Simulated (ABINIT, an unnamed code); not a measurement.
# AlPO4 (I-4): changed settings of a GW run in ABINIT

Aim: change inputs of a GW run on AlPO4 (I-4) and see what moves.

Main program and level: ABINIT 10.8.3; LDA and many-body steps on it, plane waves.

**1. The structure**

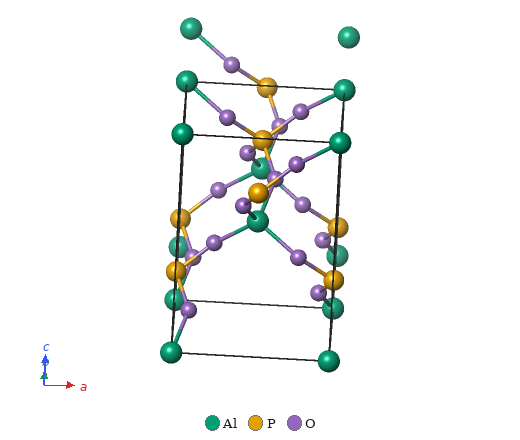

Start, viewed slightly off an axis; aluminium teal, phosphorus orange, oxygen purple. 1×2×1 cells are drawn. This picture shows the conventional cell, with its axes. Bonds to atoms that aren't drawn are left out. Some periodic images of atoms are drawn too.

The cell and positions are those that the Materials Project relaxed with its own functionals (PBE, PBE+U or r2SCAN), kept fixed.

**2. Screening, 4×4×4 mesh, 129 bands, screening to 141.5 eV**

This step: ABINIT 10.8.3; RPA screening on LDA, plane waves, norm-conserving pseudopotentials.

The RPA dielectric matrix is built and inverted for each q.

Contents of run.abi:

```
acell 3*1.0 Angstrom
rprim 
  -2.510356154100 2.510356154100 3.689080783300
  2.510356154100 -2.510356154100 3.689080783300
  2.510356154100 2.510356154100 -3.689080783300
ntypat 3
znucl 13 15 8
natom 6
typat 1 2 3 3 3 3
xred 
  0.000000000000 0.000000000000 0.000000000000
  0.750000000000 0.250000000000 0.500000000000
  0.961978630000 0.598111740000 0.824924340000
  0.862945710000 0.038021370000 0.636133110000
  0.773187400000 0.137054290000 0.175075660000
  0.401888260000 0.226812600000 0.363866890000
pp_dirpath "pseudos"
pseudos "Al.upf, P.upf, O.upf"
ecut 36
ngkpt 4 4 4
nshiftk 1
shiftk 0 0 0
kptopt 1
chksymbreak 0
istwfk *1
occopt 1
irdwfk 1
optdriver 3
nband 129
ecuteps 5.2
inclvkb 2
awtr 1
symchi 1
indata_prefix "in"
outdata_prefix "out"
tmpdata_prefix "tmp"
```

Command:

```bash
OMP_NUM_THREADS=1 mpirun -n 8 abinit run.abi > log
```

The program printed:

```text
.Version 10.8.3 of ABINIT. v10.8.2 released Aug 2026.

 Symmetries : space group I-4 (# 82); Bravais tI (body-center tetrag.)
[... echo of the input left out ...]
== DATASET  1 ==================================================================
-   mpi_nproc: 8, omp_nthreads: 1 (-1 if OMP is not activated)

--- !DatasetInfo
iteration_state: {dtset: 1, }
dimensions: {natom: 6, nkpt: 14, mband: 129, nsppol: 1, nspinor: 1, nspden: 1, mpw: 6498, }
cutoff_energies: {ecut:  36.0, pawecutdg:  -1.0, }
electrons: {nelect:   3.20000000E+01, charge:   0.00000000E+00, occopt:   1.00000000E+00, tsmear:   1.00000000E-02, }

 SCREENING: Calculation of the susceptibility and dielectric matrices

 Based on a program developped by R.W. Godby, V. Olevano, G. Onida, and L. Reining.
 Incorporated in ABINIT by V. Olevano, G.-M. Rignanese, and M. Torrent.
.Using double precision arithmetic ; gwpc =  8

[... cell and pseudopotentials left out ...]
--------------------------------------------------------------------------------

 ==== K-mesh for the wavefunctions ====
 Number of points in the irreducible wedge :    14
[... list of points left out ...]
 Together with  4 symmetry operations and time-reversal symmetry
 yields    64 points in the full Brillouin Zone.

 ==== Q-mesh for the screening function ====
 Number of points in the irreducible wedge :    14
[... list of points left out ...]
 Together with  4 symmetry operations and time-reversal symmetry
 yields    64 points in the full Brillouin Zone.

 setmesh: FFT mesh size selected  =    45x   45x   45
          total number of points  =        91125

 vcoul_init : cutoff-mode = AUXILIARY_FUNCTION
 q-points for optical limit:   1
     1)      0.000010    0.000020    0.000030

- screening: taking advantage of time-reversal symmetry
- Maximum band index for partially occupied states nbvw = 16
- Remaining bands to be divided among processors   nbcw = 113
- Number of bands treated by each node ~14

 Number of electrons calculated from density =   32.0000; Expected =   32.0000
 average of density, n =  0.050992
 r_s =    1.6729
 omega_plasma =   21.7825 [eV]

 calculating chi0 at frequencies [eV] :
  1    0.000000E+00    0.000000E+00
  2    0.000000E+00    2.178251E+01

--------------------------------------------------------------------------------
  q-point number  1        q = ( 0.000000, 0.000000, 0.000000) [r.l.u.]
--------------------------------------------------------------------------------
[... chi0 elements left out ...]
 For q-point:  0.000010 0.000020 0.000030
  dielectric constant =   2.0704
  dielectric constant without local fields =   2.2934

  Average fulfillment of the sum rule on Im[epsilon] for q-point    1 :     60.18  [%]
[... wings left out ...]
  q-point number  2        q = ( 0.250000, 0.000000, 0.000000) [r.l.u.]
--------------------------------------------------------------------------------
[... chi0 elements left out ...]
  Average fulfillment of the sum rule on Im[epsilon] for q-point    2 :     71.02  [%]

 [... 12 further q-points ...]
```

Elapsed: 94 s, on 8 MPI ranks of AMD EPYC 9R45, shared host; peak memory 6 GiB; 13 min of CPU time.

This step gave:

```yaml
eps_infinity_with_local_fields_on_this_mesh_along_the_program_s_q_direction: 2.070
the_same_without_local_fields: 2.293
plasma_frequency: 21.78 eV
plane_waves_in_the_screening_matrix: 347
```

Local fields lower ε∞ by 10 %.

**3. Base**

The self-energy is evaluated for the states that the input lists, and the levels follow from it, in one-shot runs by the linearised quasiparticle equation.

This step: G0W0 on LDA, plane waves, norm-conserving pseudopotentials.

Changes to run.abi since step 2:

```diff
@@ -27,8 +27,15 @@
 irdwfk 1
-optdriver 3
+optdriver 4
 nband 129
+gwcalctyp 0
+ecutsigx 36
+symsigma 1
+nkptgw 1
+kptgw 
+  0.0000000000 0.0000000000 0.0000000000
+bdgw 
+  15 18
 ecuteps 5.2
-inclvkb 2
-awtr 1
-symchi 1
+irdscr 1
+ppmodel 1
 indata_prefix "in"
```

The program printed:

```text
.Version 10.8.3 of ABINIT. v10.8.2 released Aug 2026.

 Symmetries : space group I-4 (# 82); Bravais tI (body-center tetrag.)
[... echo of the input left out ...]
== DATASET  1 ==================================================================
-   mpi_nproc: 8, omp_nthreads: 1 (-1 if OMP is not activated)

--- !DatasetInfo
iteration_state: {dtset: 1, }
dimensions: {natom: 6, nkpt: 14, mband: 129, nsppol: 1, nspinor: 1, nspden: 1, mpw: 6498, }
cutoff_energies: {ecut:  36.0, pawecutdg:  -1.0, }
electrons: {nelect:   3.20000000E+01, charge:   0.00000000E+00, occopt:   1.00000000E+00, tsmear:   1.00000000E-02, }

 SIGMA: Calculation of the GW corrections

 Based on a program developped by R.W. Godby, V. Olevano, G. Onida, and L. Reining.
 Incorporated in ABINIT by V. Olevano, G.-M. Rignanese, and M. Torrent.
.Using double precision arithmetic ; gwpc =  8

[... cell and pseudopotentials left out ...]
--------------------------------------------------------------------------------

 ==== K-mesh for the wavefunctions ====
 Number of points in the irreducible wedge :    14
[... list of points left out ...]
 Together with  4 symmetry operations and time-reversal symmetry
 yields    64 points in the full Brillouin Zone.

 ==== Q-mesh for screening function ====
 Number of points in the irreducible wedge :    14
[... list of points left out ...]
 Together with  4 symmetry operations and time-reversal symmetry
 yields    64 points in the full Brillouin Zone.

 vcoul_init : cutoff-mode = AUXILIARY_FUNCTION
 q-points for optical limit:   1
     1)      0.000010    0.000020    0.000030
 setmesh: FFT mesh size selected  =    72x   72x   72
          total number of points  =       373248

 Number of electrons calculated from density =   32.0000; Expected =   32.0000
 average of density, n =  0.050992
 r_s =    1.6729
 omega_plasma =   21.7825 [eV]

 === KS Band Gaps ===
  >>>> For spin  1
   Minimum direct gap =   5.6741 [eV], located at k-point      :   0.0000  0.0000  0.0000
   Fundamental gap    =   5.6741 [eV], Top of valence bands at :   0.0000  0.0000  0.0000
                                       Bottom of conduction at :   0.0000  0.0000  0.0000
 SIGMA fundamental parameters:
 PLASMON POLE MODEL  1
 number of plane-waves for SigmaX                 6447
 number of plane-waves for SigmaC and W            347
 number of plane-waves for wavefunctions          6447
 number of bands                                   129
 number of independent spin polarizations            1
 number of spinorial components                      1
 number of k-points in IBZ                          14
 number of q-points in IBZ                          14
 number of symmetry operations                       4
 number of k-points in BZ                           64
 number of q-points in BZ                           64
 number of frequencies for dSigma/dE                 9
 frequency step for dSigma/dE [eV]                0.25
 number of omega for Sigma on real axis              0
 max omega for Sigma on real axis  [eV]           0.00
 zcut for avoiding poles [eV]                     0.10

 EPSILON^-1 parameters (SCR file):
 dimension of the eps^-1 matrix on file            347
 dimension of the eps^-1 matrix used               347
 number of plane-waves for wavefunctions          6447
 number of bands                                   129
 number of q-points in IBZ                          14
 number of frequencies                               2
 number of real frequencies                          1
 number of imag frequencies                          1

 matrix elements of self-energy operator (all in [eV])

 Perturbative Calculation

--- !SelfEnergy_ee
iteration_state: {dtset: 1, }
kpoint     : [   0.000,    0.000,    0.000, ]
spin       : 1
KS_gap     :    5.674
QP_gap     :    8.822
Delta_QP_KS:    3.148
data: !SigmaeeData |
     Band     E0 <VxcDFT>   SigX SigC(E0)      Z dSigC/dE  Sig(E)    E-E0       E
       15  -1.274 -19.565 -25.568   3.966   0.816  -0.225 -21.227  -1.662  -2.936
       16  -1.274 -19.565 -25.568   3.966   0.816  -0.225 -21.227  -1.662  -2.936
       17   4.400  -9.390  -5.053  -2.650   0.881  -0.135  -7.904   1.487   5.886
       18   7.372 -10.449  -4.984  -3.170   0.869  -0.151  -8.455   1.995   9.366

== END DATASET(S) ==============================================================
================================================================================

 -outvars: echo values of variables after computation  --------
           etotal      0.0000000000E+00
            nband         129
             nkpt          14
          spgroup          82
 [... the other variables as echoed above ...]

 Calculation completed.
```

It took 6.6 s on 8 MPI ranks; peak memory 4.2 GiB.

Numbers from this step:

```yaml
g0w0_gap_on_the_points_computed: 8.822 eV
starting_gap_on_the_mesh: 5.674 eV
k_of_the_valence_top: 0, 0, 0
k_of_the_conduction_bottom: 0, 0, 0
z_at_the_valence_top: 0.816
z_at_the_conduction_bottom: 0.881
least_direct_g0w0_gap_on_the_computed_points: 8.822 eV
```

The gap on the mesh goes from 5.67 eV to 8.82 eV, a correction of +3.15 eV.

**4. Broadening of the poles**

Changes to run.abi since step 3:

```diff
@@ -40,2 +40,3 @@
 ppmodel 1
+zcut 0.01 eV
 indata_prefix "in"
```

The program printed:

```text
.Version 10.8.3 of ABINIT. v10.8.2 released Aug 2026.

 Symmetries : space group I-4 (# 82); Bravais tI (body-center tetrag.)
[... echo of the input left out ...]
== DATASET  1 ==================================================================
-   mpi_nproc: 8, omp_nthreads: 1 (-1 if OMP is not activated)

--- !DatasetInfo
iteration_state: {dtset: 1, }
dimensions: {natom: 6, nkpt: 14, mband: 129, nsppol: 1, nspinor: 1, nspden: 1, mpw: 6498, }
cutoff_energies: {ecut:  36.0, pawecutdg:  -1.0, }
electrons: {nelect:   3.20000000E+01, charge:   0.00000000E+00, occopt:   1.00000000E+00, tsmear:   1.00000000E-02, }

 SIGMA: Calculation of the GW corrections

 Based on a program developped by R.W. Godby, V. Olevano, G. Onida, and L. Reining.
 Incorporated in ABINIT by V. Olevano, G.-M. Rignanese, and M. Torrent.
.Using double precision arithmetic ; gwpc =  8

[... cell and pseudopotentials left out ...]
--------------------------------------------------------------------------------

 ==== K-mesh for the wavefunctions ====
 Number of points in the irreducible wedge :    14
[... list of points left out ...]
 Together with  4 symmetry operations and time-reversal symmetry
 yields    64 points in the full Brillouin Zone.

 ==== Q-mesh for screening function ====
 Number of points in the irreducible wedge :    14
[... list of points left out ...]
 Together with  4 symmetry operations and time-reversal symmetry
 yields    64 points in the full Brillouin Zone.

 vcoul_init : cutoff-mode = AUXILIARY_FUNCTION
 q-points for optical limit:   1
     1)      0.000010    0.000020    0.000030
 setmesh: FFT mesh size selected  =    72x   72x   72
          total number of points  =       373248

 Number of electrons calculated from density =   32.0000; Expected =   32.0000
[...]
number of k-points in IBZ                          14
 number of q-points in IBZ                          14
 number of symmetry operations                       4
 number of k-points in BZ                           64
 number of q-points in BZ                           64
 number of frequencies for dSigma/dE                 9
 frequency step for dSigma/dE [eV]                0.25
 number of omega for Sigma on real axis              0
 max omega for Sigma on real axis  [eV]           0.00
 zcut for avoiding poles [eV]                     0.01

 EPSILON^-1 parameters (SCR file):
 dimension of the eps^-1 matrix on file            347
 dimension of the eps^-1 matrix used               347
 number of plane-waves for wavefunctions          6447
 number of bands                                   129
 number of q-points in IBZ                          14
 number of frequencies                               2
 number of real frequencies                          1
 number of imag frequencies                          1

 matrix elements of self-energy operator (all in [eV])

 Perturbative Calculation

--- !SelfEnergy_ee
iteration_state: {dtset: 1, }
kpoint     : [   0.000,    0.000,    0.000, ]
spin       : 1
KS_gap     :    5.674
QP_gap     :    8.822
Delta_QP_KS:    3.148
data: !SigmaeeData |
     Band     E0 <VxcDFT>   SigX SigC(E0)      Z dSigC/dE  Sig(E)    E-E0       E
       15  -1.274 -19.565 -25.568   3.966   0.816  -0.225 -21.227  -1.662  -2.936
       16  -1.274 -19.565 -25.568   3.966   0.816  -0.225 -21.227  -1.662  -2.936
       17   4.400  -9.390  -5.053  -2.650   0.881  -0.135  -7.904   1.487   5.886
       18   7.372 -10.449  -4.984  -3.170   0.869  -0.151  -8.455   1.994   9.366

== END DATASET(S) ==============================================================
================================================================================

 -outvars: echo values of variables after computation  --------
           etotal      0.0000000000E+00
            nband         129
             nkpt          14
          spgroup          82
 [... the other variables as echoed above ...]

 Calculation completed.
```

It took 6.5 s on 8 MPI ranks; peak memory 4.3 GiB; 50 s of CPU time.

Numbers from this step:

| Item | Value |
| --- | --- |
| G0W0 gap on the points computed | 8.822 eV |
| starting gap on the mesh | 5.674 eV |
| k of the valence top | 0, 0, 0 |
| k of the conduction bottom | 0, 0, 0 |
| Z at the valence top | 0.816 |
| Z at the conduction bottom | 0.881 |
| least direct G0W0 gap on the computed points | 8.822 eV |

Against G0W0 in ABINIT (4×4×4 mesh, 129 bands, screening to 141.5 eV, Godby-Needs plasmon pole), the gap moves by +0.000 eV.

**5. Contour deformation on a plasmon-pole file**

Changes to run.abi since step 4:

```diff
@@ -29,3 +29,3 @@
 nband 129
-gwcalctyp 0
+gwcalctyp 2
 ecutsigx 36
@@ -39,4 +39,2 @@
 irdscr 1
-ppmodel 1
-zcut 0.01 eV
 indata_prefix "in"
```

The program printed:

```text
.Version 10.8.3 of ABINIT. v10.8.2 released Aug 2026.

 Symmetries : space group I-4 (# 82); Bravais tI (body-center tetrag.)
================================================================================
 Values of the parameters that define the memory need of the present run
     intxc =       0    ionmov =       0      iscf =       7    lmnmax =       6
     lnmax =       6     mgfft =      54  mpssoang =       3    mqgrid =    3001
     natom =       6  nloc_mem =       1    nspden =       1   nspinor =       1
    nsppol =       1      nsym =       4    n1xccc =    2501    ntypat =       3
    occopt =       1   xclevel =       1
-    mband =         129        mffmem =           1         mkmem =           2
       mpw =        6498          nfft =      157464          nkpt =          14
================================================================================
  Rough estimation (10% accuracy) of disk space for files :
================================================================================

--------------------------------------------------------------------------------
------------- Echo of variables that govern the present computation ------------
--------------------------------------------------------------------------------
 -outvars: echo values of preprocessed input variables --------
            acell      1.8897261259E+00  1.8897261259E+00  1.8897261259E+00 Bohr

             bdgw          15      18
      chksymbreak           0
             ecut      3.60000000E+01 Hartree
          ecuteps      5.20000000E+00 Hartree
         ecutsigx      3.60000000E+01 Hartree
          ecutwfn      3.60000000E+01 Hartree
-          fftalg         312
        gwcalctyp           2
           irdscr           1
           irdwfk           1

[...]
setmesh: FFT mesh size selected  =    72x   72x   72
          total number of points  =       373248

 Number of electrons calculated from density =   32.0000; Expected =   32.0000
 average of density, n =  0.050992
 r_s =    1.6729
 omega_plasma =   21.7825 [eV]

 === KS Band Gaps ===
  >>>> For spin  1
   Minimum direct gap =   5.6741 [eV], located at k-point      :   0.0000  0.0000  0.0000
   Fundamental gap    =   5.6741 [eV], Top of valence bands at :   0.0000  0.0000  0.0000
                                       Bottom of conduction at :   0.0000  0.0000  0.0000
 SIGMA fundamental parameters:
 CONTOUR DEFORMATION
 number of plane-waves for SigmaX                 6447
 number of plane-waves for SigmaC and W            347
 number of plane-waves for wavefunctions          6447
 number of bands                                   129
 number of independent spin polarizations            1
 number of spinorial components                      1
 number of k-points in IBZ                          14
 number of q-points in IBZ                          14
 number of symmetry operations                       4
 number of k-points in BZ                           64
 number of q-points in BZ                           64
 number of frequencies for dSigma/dE                 9
 frequency step for dSigma/dE [eV]                0.25
 number of omega for Sigma on real axis              0
 max omega for Sigma on real axis  [eV]           0.00
 zcut for avoiding poles [eV]                     0.10

 EPSILON^-1 parameters (SCR file):
 dimension of the eps^-1 matrix on file            347
 dimension of the eps^-1 matrix used               347
 number of plane-waves for wavefunctions          6447
 number of bands                                   129
 number of q-points in IBZ                          14
 number of frequencies                               2
 number of real frequencies                          1
 number of imag frequencies                          1

 matrix elements of self-energy operator (all in [eV])

 Perturbative Calculation

--- !ERROR
message: |
    Fatal error

--- !ERROR
message: |
    Fatal error

--- from the log ---
Fatal error
```

It took 3 s on 8 MPI ranks; peak memory 0.48 GiB.

The run stopped with an error after 3 s.

The fault put into this input: contour deformation on a plasmon-pole file.

**6. Side by side**

Times are wall times on 8 MPI ranks of AMD EPYC 9R45, shared host, good to a factor of about two. A run's time includes the screening step that it read.

```
                    run   mesh  bands  screening cutoff (eV)  DFT gap (eV)  gap on the mesh (eV)  direct (eV)  ε∞ used     time
                   base  4×4×4    129                  141.5         5.674                 8.822        8.822     2.07  1.7 min
broadening of the poles  4×4×4    129                  141.5         5.674                 8.822        8.822     2.07  1.7 min
```

**7. Summary of results**

| Property | Result |
| --- | --- |
| base | 8.822 eV |
| broadening of the poles | 8.822 eV |
| known limits | not at the basis limit |

Broadening of the poles: no change against base (keys changed: zcut). Bands and cutoff are finite, so the gap is not at the basis limit. The miss can reach some tenths of an eV and take either sign; the mesh is an error of its own. In the G0W0 runs levels were corrected at 1 k point alone, so a gap called «on the mesh» is the least over those, and an edge elsewhere would be missed.

[Paths, hosts, dates, memory and timing lines, banners, echoed tables and standing remarks are left out of the program output.]

[Logs are printed without paths, hosts, clocks, repeated set-up lines and the standing remarks that a program may print on its own settings, such as how far it seeks lower states.]

[Runs of the session that timed out or met a known fault of the program may be left out.]

[Hosts, paths, dates, database ids (printed as entryN), source tags and the programs' standing remarks are cut or masked in the printed files.]

[G0W0 gaps are taken among the corrected bands and points alone; a level outside them can change the order at an edge.]

[Where the unnamed code stands beside ABINIT at settings called matched, ABINIT's density can come from a denser mesh and the files from another edition; pairs whose starting gaps differed by over 0.03 eV were left out, so agreement reads better than it is.]
